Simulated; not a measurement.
# How the magnetic order of Ni melts

Ni (space group Im3̄m, No. 229), with a = 2.767 Å. Classical Heisenberg spins (512 of them), simulated by Monte Carlo with exchange couplings computed with PBEsol.

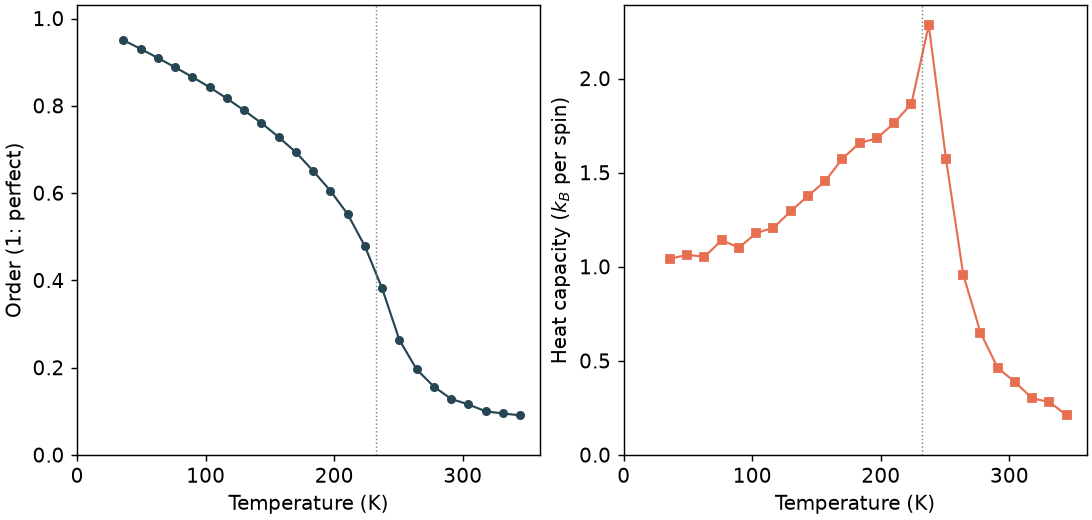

The heat capacity peaks near 232 K, where the ferromagnetic order breaks down. Mean-field theory with the same couplings puts the transition at 299 K, about 30 % higher, because it leaves out the fluctuations of neighbouring spins. Couplings and temperature belong to the order that was computed; the real material may order differently. Above the peak a little order remains because the simulated piece of crystal is finite, and the scatter of the points is statistical. Towards low temperature the heat capacity tends to one k_B per spin, not to zero: the spins are classical vectors.

This is not the usual form of Ni, which has the space group Fm3̄m.

The run (SCF, exchange couplings and bands, from a saved state, PBEsol, spin-polarised, Ni, 1 atom, k-mesh 20×20×20, cutoff 420 eV) took 2 min on 4 threads of Arm Neoverse V2, shared host. The earlier runs whose files it reads are not counted.
